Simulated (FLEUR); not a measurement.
## LuH2: 7 runs along one coordinate

System: LuH2 (3 atoms in the cell).
Method: Kohn-Sham DFT of a periodic cell, PBE, all-electron, no spin polarisation (FLEUR MaX-R8.1 (later development tree)).

The 7 runs differ only in the geometry, by an even scaling of the cell at fixed fractional positions. The structure derives from an entry of the Crystallography Open Database.

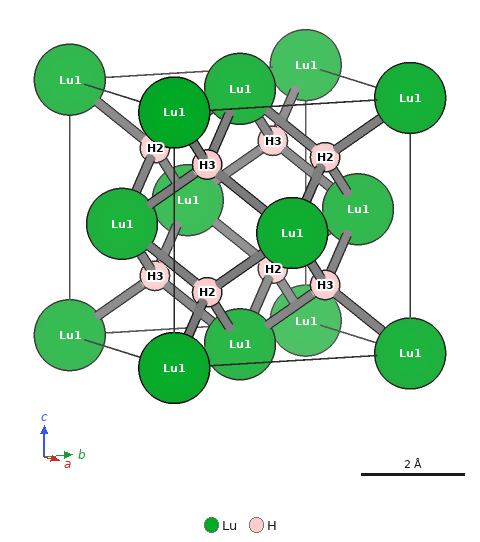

Figure 1. The structure of run 4 (ball-and-stick view of the cell 4 times as large as that of the calculation, set on its symmetry axes, seen slightly off an axis; atoms are numbered from 1 in the order of the input).

**Input of run 4**
```
<?xml version="1.0" encoding="UTF-8" standalone="no"?>
<fleurInput fleurInputVersion="0.39">
   <comment>
      LuH2                                                                                                
   </comment>
   <calculationSetup>
      <cutoffs Kmax="4.2" Gmax="17.6" GmaxXC="17.6" numbands="0"/>
      <scfLoop itmax="60" minDistance="0.00001" maxIterBroyd="15" imix="Anderson" alpha="0.05" precondParam="0.0" spinf="2.0" sdNocoIR="T"/>
      <coreElectrons ctail="T" frcor="F" kcrel="0" coretail_lmax="0"/>
      <xcFunctional name="pbe" relativisticCorrections="F"/>
      <magnetism jspins="1"/>
      <soc l_soc="F" theta="0.0" phi="0.0" spav="F"/>
      <expertModes spex="0" secvar="F"/>
      <geometryOptimization l_f="T" forcealpha="1.0" forcemix="BFGS" epsdisp="0.0005" epsforce="0.0002"/>
      <ldaU l_linMix="F" mixParam="0.05" spinf="1.0"/>
   </calculationSetup>
   <cell>
      <bzIntegration valenceElectrons="27.0" mode="hist" fermiSmearingEnergy="0.00183747">
         <kPointListSelection listName="default-1"/>
         <!-- k-points included here -->
         <xi:include xmlns:xi="http://www.w3.org/2001/XInclude" href="kpts.xml"> </xi:include>
      </bzIntegration>
      <!-- symmetry operations included here -->
      <xi:include xmlns:xi="http://www.w3.org/2001/XInclude" href="sym.xml"> </xi:include>
      <bulkLattice scale="1.0">
         <bravaisMatrix>
            <row-1>    0.0000000000000000     4.7554957925558998     4.7554957925558998</row-1>
            <row-2>    4.7554957925558998     0.0000000000000000     4.7554957925558998</row-2>
            <row-3>    4.7554957925558998     4.7554957925558998     0.0000000000000000</row-3>
         </bravaisMatrix>
      </bulkLattice>
   </cell>
   <atomSpecies>
      <species name="Lutetium (Lu)" element="Lu" atomicNumber="71">
         <mtSphere radius="2.51" gridPoints="853" logIncrement="0.016"/>
         <atomicCutoffs lmax="10" lnonsphr="8"/>
         <electronConfig flipSpins="F">
            <coreConfig>(1s1/2) (2s1/2) (2p1/2) (2p3/2) (3s1/2) (3p1/2) (3p3/2) (4s1/2) (3d3/2) (3d5/2) (4p1/2) (4p3/2) (4d3/2) (4d5/2)</coreConfig>
            <valenceConfig>(5s1/2) (5p1/2) (5p3/2) (6s1/2) (4f5/2) (4f7/2) (5d3/2) (5d5/2)</valenceConfig>
            <stateOccupation state="(5d3/2)" spinUp="0.200000" spinDown="0.200000"/>
            <stateOccupation state="(5d5/2)" spinUp="0.300000" spinDown="0.300000"/>
         </electronConfig>
         <energyParameters s="6" p="6" d="5" f="4"/>
         <lo type="SCLO" l="0" n="5" eDeriv="0"/>
         <lo type="SCLO" l="1" n="5" eDeriv="0"/>
         <lo type="SCLO" l="2" n="5" eDeriv="2"/>
         <lo type="SCLO" l="3" n="4" eDeriv="2"/>
      </species>
      <species name="Hydrogen (H)" element="H" atomicNumber="1">
         <mtSphere radius="1.19" gridPoints="407" logIncrement="0.02"/>
         <atomicCutoffs lmax="8" lnonsphr="6"/>
         <electronConfig flipSpins="F">
            <coreConfig></coreConfig>
            <valenceConfig>(1s1/2)</valenceConfig>
            <stateOccupation state="(1s1/2)" spinUp="0.500000" spinDown="0.500000"/>
         </electronConfig>
         <energyParameters s="1" p="2" d="3" f="4"/>
         <lo type="SCLO" l="0" n="1" eDeriv="2"/>
         <lo type="SCLO" l="1" n="2" eDeriv="2"/>
      </species>
   </atomSpecies>
   <atomGroups>
      <atomGroup species="Lutetium (Lu)">
         <relPos label="                   1">.0000000000 .0000000000 .0000000000</relPos>
         <force calculate="T" relaxXYZ="TTT"/>
      </atomGroup>
      <atomGroup species="Hydrogen (H)">
         <relPos label="                   2">-1.000/4.000 -1.000/4.000 -1.000/4.000</relPos>
         <relPos label="                   3">1.000/4.000 1.000/4.000 1.000/4.000</relPos>
         <force calculate="T" relaxXYZ="TTT"/>
      </atomGroup>
   </atomGroups>
   <output dos="F" band="F" slice="F">
      <checks vchk="F" cdinf="F"/>
      <bandDOS minEnergy="-.5*Htr" maxEnergy="0.5*Htr" sigma="0.015" storeEVData="T"/>
      <vacuumDOS vacdos="F" integ="F" star="F" nstars="0" locx1="0.0" locy1="0.0" locx2="0.0" locy2="0.0" nstm="0" tworkf="0.0"/>
      <unfoldingBand unfoldBand="F" supercellX="1" supercellY="1" supercellZ="1"/>
      <plotting iplot="0" polar="F">
         <plot TwoD="T" vec1="  1.0  0.0  0.0" vec2="  0.0  1.0  0.0" vec3="  0.0  0.0  1.0" zero="  0.0  0.0  0.0" file="plot"/>
      </plotting>
      <chargeDensitySlicing numkpt="0" minEigenval="0.0" maxEigenval="0.0" nnne="0" pallst="F"/>
      <specialOutput eonly="F"/>
      <moessbauerParams electricFieldGradient="T" isomerShift="T" coreHyperfine="T" valenceHyperfine="T"/>
      <magneticCircularDichroism mcd="F" energyLo="-10.0" energyUp="0.0"/>
   </output>
  <!-- We include the file relax.xml here to enable relaxations (see documentation) -->
  <xi:include xmlns:xi="http://www.w3.org/2001/XInclude" href="relax.xml"> <xi:fallback/> </xi:include>
</fleurInput>
```

Command:
```bash
inpgen -f crystal.txt -profile fastHighL; fleur_MPI
```

Run 5 has the same physical settings and fractional positions; its lattice vectors (Å) are:
```
   0.000000    2.533166    2.533166
   2.533166    0.000000    2.533166
   2.533166    2.533166    0.000000
```

**Results, with one run withheld**

```csv
run,volume per atom (Å³),"free energy per atom, from the lowest run given (meV)"
1,9.987,8.85
2,10.199,3.15
3,10.412,0.25
4,10.624,0.00
5,10.837,?
6,11.049,6.27
7,11.262,12.34
```

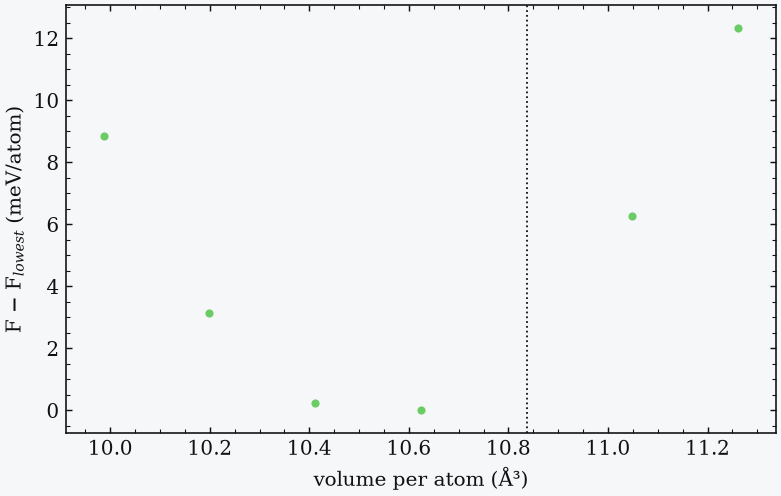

Figure 2. Free energy per atom of the runs given; the dotted line marks run 5.

Fit the runs given and predict run 5.

A cubic polynomial in V^(−2/3) (the Birch–Murnaghan form), fitted to the 6 runs given, misses them by at most 0.02 meV per atom. With x = V^(−2/3) − 0.20759 Å⁻², it reads F = −0.15402 − 135.47 x + 1.5557e+05 x² + 83879 x³ (meV per atom). At run 5 it gives 2.09 meV per atom, and the run itself gives 2.01. The fit has its minimum at 10.540 Å³ per atom, where V d²F/dV² gives 91 GPa: the bulk modulus at this level, since symmetry fixes the shape and the positions.

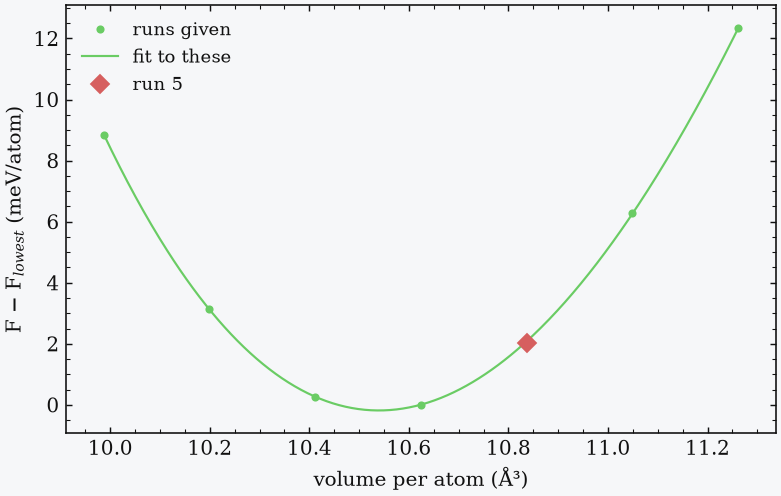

Figure 3. The fit and the withheld run.

**End of the output (run 5)**
```
[...]

 Iteration:     6   Distance:       0.76353340 me/bohr^3
Nuclear radius smaller than smallest radial mesh point for atom type 2 -- skipping its core isomer shift
Nuclear radius smaller than smallest radial mesh point for atom type 2 -- skipping its isomer shift

 Iteration:     7   Distance:       0.86392746 me/bohr^3
Nuclear radius smaller than smallest radial mesh point for atom type 2 -- skipping its core isomer shift
Nuclear radius smaller than smallest radial mesh point for atom type 2 -- skipping its isomer shift

 Iteration:     8   Distance:       0.09728391 me/bohr^3
Nuclear radius smaller than smallest radial mesh point for atom type 2 -- skipping its core isomer shift
Nuclear radius smaller than smallest radial mesh point for atom type 2 -- skipping its isomer shift

 Iteration:     9   Distance:       0.09001410 me/bohr^3
Nuclear radius smaller than smallest radial mesh point for atom type 2 -- skipping its core isomer shift
Nuclear radius smaller than smallest radial mesh point for atom type 2 -- skipping its isomer shift

 Iteration:    10   Distance:       0.01287763 me/bohr^3
Nuclear radius smaller than smallest radial mesh point for atom type 2 -- skipping its core isomer shift
Nuclear radius smaller than smallest radial mesh point for atom type 2 -- skipping its isomer shift

 Iteration:    11   Distance:       0.00080380 me/bohr^3
Nuclear radius smaller than smallest radial mesh point for atom type 2 -- skipping its core isomer shift
Nuclear radius smaller than smallest radial mesh point for atom type 2 -- skipping its isomer shift

 Iteration:    12   Distance:       0.00042843 me/bohr^3
Nuclear radius smaller than smallest radial mesh point for atom type 2 -- skipping its core isomer shift
Nuclear radius smaller than smallest radial mesh point for atom type 2 -- skipping its isomer shift

 Iteration:    13   Distance:       0.00000651 me/bohr^3

 ********************************************************************
 Run finished successfully
 Stop message:
   all done
 ********************************************************************
```

Wall time of the runs with 3 atoms in the input: PBE equation of state (6 runs), 25 to 28 s each; PBE single point, 44 s. They ran on one thread of Arm Neoverse V1. The times give a sense of scale, and aren't a controlled comparison. The hosts were shared with other jobs.
